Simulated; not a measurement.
Geometry relaxation of HF

- system: HF
- method: RKS PBE0-D4/def2-TZVP

Figures and captions count atoms from 1; the log counts them from 0 in places.

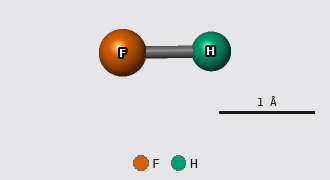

**Figure 1.** The input geometry (ball-and-stick view, seen at a tilt).

### Key numbers

- outcome: converged
- total energy: −2731.8032 eV
- mean-field energy: −2731.8017 eV
- dispersion energy: −0.0015 eV
- SCF solution under orbital rotations: stable
- largest force (length of the vector) at the end: under 0.001 eV/Å
- dipole moment: 1.93 D
- hardware: 8 threads of Arm Neoverse V1, 23 GiB of memory available, shared host
- peak memory: 0.56 GiB

### The input
```yaml
crystal:
  periodic: [false, false, false]
  atoms:
    - {symbol: F, position_ang: [0.660929, -0.044090, -2.672449]}
    - {symbol: H, position_ang: [0.412717, -0.260842, -1.796750]}
basis:
  gaussian: {orbitals: def2-TZVP}
hamiltonian: {xc: pbe0, dispersion: d4}
relax: {f_tol: 0.005, max_steps: 200}
```

Command:
```bash
dft run in.yaml --threads 8 --pin off --events-out ev --progress --plain --max-ram 19148MiB
```

### The program's output
```
Functional definition: PBE0
  name "PBE0"
  cite "Adamo & Barone, J. Chem. Phys. 110, 6158 (1999) doi:10.1063/1.478522"
  cite "Perdew, Burke & Ernzerhof, Phys. Rev. Lett. 77, 3865 (1996) doi:10.1103/PhysRevLett.77.3865"
  parent pbe
  parameter a = 0.25
  parameter kappa = 0.804
  parameter beta = 0.06672455060314922
  exchange = (1 - a)*pbe_x(kappa = kappa, mu = beta*pi^2/3) + a*exact_x
  correlation = pbe_c(beta = beta)
200 factors; their error is unknown
mean field evaluation 1: about -2730.4134 eV, gradient 3.1e1 eV
mean field evaluation 2: about -2729.0980 eV, gradient 4.6e1 eV
mean field evaluation 4: about -2731.7819 eV, gradient 1.3e-1 eV
mean field evaluation 8: about -2731.7946 eV, gradient 1.1e-2 eV
mean field -2731.79458332 eV, -100.3915992602 hartree, gradient 6.8e-6 eV, S^2 0.000000; 0 other end points of the search recorded, 0 dependent functions left out
the calculation of the forces begins
reference -2731.79459199 eV, -100.3915995786 hartree; 5, 5 occupied and 32, 32 virtual orbitals, 200 factors
relax step   1: F+E_penalty+E_count = -2731.79610173 eV  Δ(F+E_penalty+E_count) = +0.000e0 eV  max|allowed force component| = 8.377e-1 eV/Å  Δτ_max = 0.0000 Å  (21 SCF iters, accepted)
these checks for a lower state are left out or cut short: starts, cluster_reference, orbital_swaps, neighbouring_geometries, increment
200 factors; their error is unknown
mean field evaluation 16: about -2731.7887 eV, gradient 1.7e-3 eV
mean field -2731.80137601 eV, -100.3918488869 hartree, gradient 2.5e-5 eV, S^2 0.000000; 0 other end points of the search recorded, 0 dependent functions left out
the calculation of the forces begins
reference -2731.80138450 eV, -100.3918491987 hartree; 5, 5 occupied and 32, 32 virtual orbitals, 200 factors
relax step   2: F+E_penalty+E_count = -2731.80289038 eV  Δ(F+E_penalty+E_count) = -6.789e-3 eV  max|allowed force component| = 1.838e-1 eV/Å  Δτ_max = 0.0062 Å  (25 SCF iters, accepted)
these checks for a lower state are left out or cut short: starts, cluster_reference, orbital_swaps, neighbouring_geometries, increment
200 factors; their error is unknown
mean field -2731.80169946 eV, -100.3918607736 hartree, gradient 2.5e-5 eV, S^2 0.000000; 0 other end points of the search recorded, 0 dependent functions left out
the calculation of the forces begins
reference -2731.80170790 eV, -100.3918610836 hartree; 5, 5 occupied and 32, 32 virtual orbitals, 200 factors
relax step   3: F+E_penalty+E_count = -2731.80321271 eV  Δ(F+E_penalty+E_count) = -3.223e-4 eV  max|allowed force component| = 7.636e-3 eV/Å  Δτ_max = 0.0017 Å  (25 SCF iters, accepted)
these checks for a lower state are left out or cut short: starts, cluster_reference, orbital_swaps, neighbouring_geometries, increment
200 factors; their error is unknown
mean field evaluation 32: about -2731.7890 eV, gradient 2.0e-5 eV
mean field -2731.80169964 eV, -100.3918607799 hartree, gradient 2.5e-5 eV, S^2 0.000000; 0 other end points of the search recorded, 0 dependent functions left out
the calculation of the forces begins
reference -2731.80170807 eV, -100.3918610900 hartree; 5, 5 occupied and 32, 32 virtual orbitals, 200 factors
relax step   4: F+E_penalty+E_count = -2731.80321296 eV  Δ(F+E_penalty+E_count) = -2.488e-7 eV  max|allowed force component| = 5.640e-3 eV/Å  Δτ_max = 0.0001 Å  (25 SCF iters, accepted)
these checks for a lower state are left out or cut short: starts, cluster_reference, orbital_swaps, neighbouring_geometries, increment
200 factors; their error is unknown
mean field -2731.80169997 eV, -100.3918607921 hartree, gradient 2.5e-5 eV, S^2 0.000000; 0 other end points of the search recorded, 0 dependent functions left out
the calculation of the forces begins
reference -2731.80170840 eV, -100.3918611022 hartree; 5, 5 occupied and 32, 32 virtual orbitals, 200 factors
relax step   5: F+E_penalty+E_count = -2731.80321326 eV  Δ(F+E_penalty+E_count) = -2.992e-7 eV  max|allowed force component| = 1.057e-6 eV/Å  Δτ_max = 0.0000 Å  (25 SCF iters, accepted)
200 factors; their error is unknown
mean field evaluation 64: about -2731.8017 eV, gradient 1.7e-4 eV
```

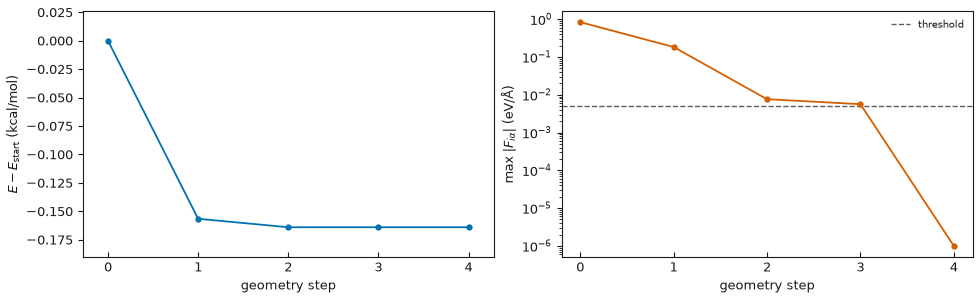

**Figure 2.** Progress of the relaxation, step by step (the first geometry is step 0 here and step 1 in the log). The energy falls by 0.16 kcal/mol in 4 geometry steps. The largest force component goes from 0.84 to under 0.0001 eV/Å. The largest moves after the best rigid fit, 0.008 Å, are those of F1 and H2. Largest moves by element: F 0.008 Å, H 0.008 Å. Among the contacts that change: F1–H2 0.936 → 0.920 Å. (Atoms are counted from 1 in the order of the input.)

```
mean field -2731.80169997 eV, -100.3918607921 hartree, gradient 2.5e-5 eV, S^2 0.000000; 1 other end points of the search recorded, 0 dependent functions left out
the calculation of the forces begins
reference -2731.80170840 eV, -100.3918611022 hartree; 5, 5 occupied and 32, 32 virtual orbitals, 200 factors
Total energy: -2731.80322170 eV, -100.3919167147 hartree
Atom 0 at     0.658860    -0.045896    -2.665151 Å, force    -0.000000    -0.000000     0.000001 eV/Å
Atom 1 at     0.414786    -0.259036    -1.804048 Å, force     0.000000     0.000000    -0.000001 eV/Å
Dipole moment:    -0.106332    -0.092855     0.375142 e Å
```

### Trajectory as extended XYZ (Å, eV, eV/Å), 5 frames, from step=1 to step=5
```
2
Properties=species:S:1:pos:R:3:forces:R:3 step=1 energy=-2731.79610
F     0.6609   -0.0441   -2.6724   -0.2374  -0.2073   0.8377
H     0.4127   -0.2608   -1.7968    0.2374   0.2073  -0.8377
2
Properties=species:S:1:pos:R:3:forces:R:3 step=2 energy=-2731.80289
F     0.6593   -0.0455   -2.6667   -0.0521  -0.0455   0.1838
H     0.4144   -0.2594   -1.8025    0.0521   0.0455  -0.1838
2
Properties=species:S:1:pos:R:3:forces:R:3 step=3 energy=-2731.80321
F     0.6588   -0.0459   -2.6651    0.0022   0.0019  -0.0076
H     0.4148   -0.2590   -1.8041   -0.0022  -0.0019   0.0076
2
Properties=species:S:1:pos:R:3:forces:R:3 step=4 energy=-2731.80321
F     0.6589   -0.0459   -2.6652   -0.0016  -0.0014   0.0056
H     0.4148   -0.2590   -1.8040    0.0016   0.0014  -0.0056
2
Properties=species:S:1:pos:R:3:forces:R:3 step=5 energy=-2731.80321
F     0.6589   -0.0459   -2.6652    0.0000   0.0000   0.0000
H     0.4148   -0.2590   -1.8040    0.0000   0.0000   0.0000
```

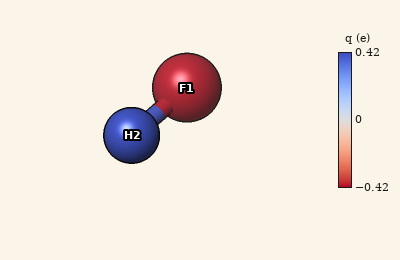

**Figure 3.** Mulliken charges, as the colour of each atom (ball-and-stick view, seen at an oblique angle; atoms are numbered from 1 in the order of the input). By element: F −0.40 and H +0.40 e.

Time and hardware: the PBE0-D4/def2-TZVP relaxation behind this (2 atoms in its input) took 0.5 s of wall time on 8 threads of Arm Neoverse V1. The machine was shared, so the time is rough. The program was a development build.
